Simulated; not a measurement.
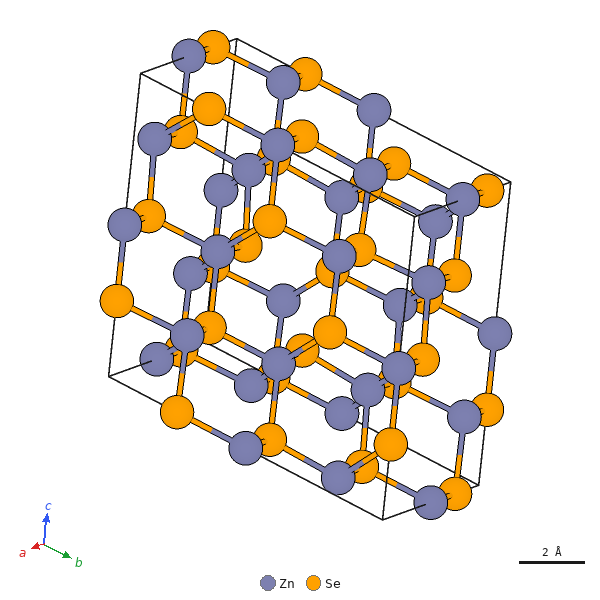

This ball-and-stick model is shown slightly off an axis. The supercell is drawn as a box. The host is ZnSe, in a cell of 32 sites, and the cell carries a charge of -1.

Question: Identify the point defect.

Answer: A zinc vacancy. Around the empty site lie four Se at about 2.3 Å.

Method used: DFT LDA, scalar-relativistic, plane waves, PAW. It ran with a plane-wave cutoff of 420 eV, 2×2×2 k-mesh, Gaussian smearing of 0.01 eV, collinear spins.

Question: Is a magnetic moment found?

Answer: Yes, a net moment of 1.0 μB per cell in this solution, though bands are partly filled on the k-mesh, so it needn't be a moment of the defect.

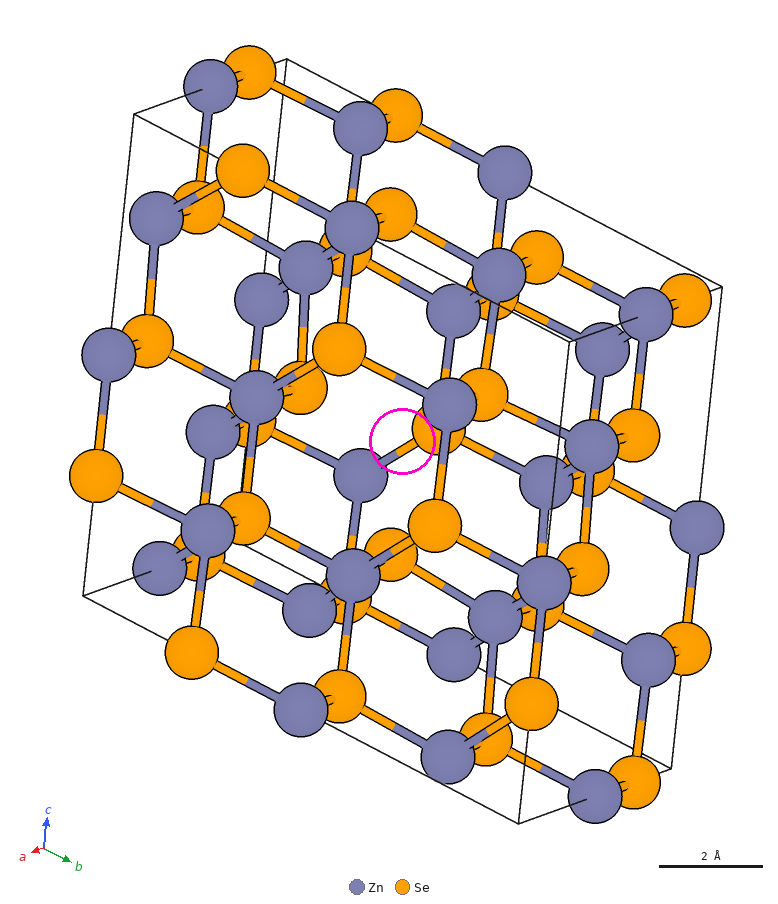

The same cell with a ring at the defect's site.

The atoms were relaxed in the host's cell with DFT LDA, scalar-relativistic, plane waves, PAW.

The LDA relaxation behind this (31 atoms in its input) took 3.5 min of wall time on 4 threads of Intel Xeon at 2.7 GHz, with a peak memory of 3.7 GiB. The machine was shared, and the program was a development build.
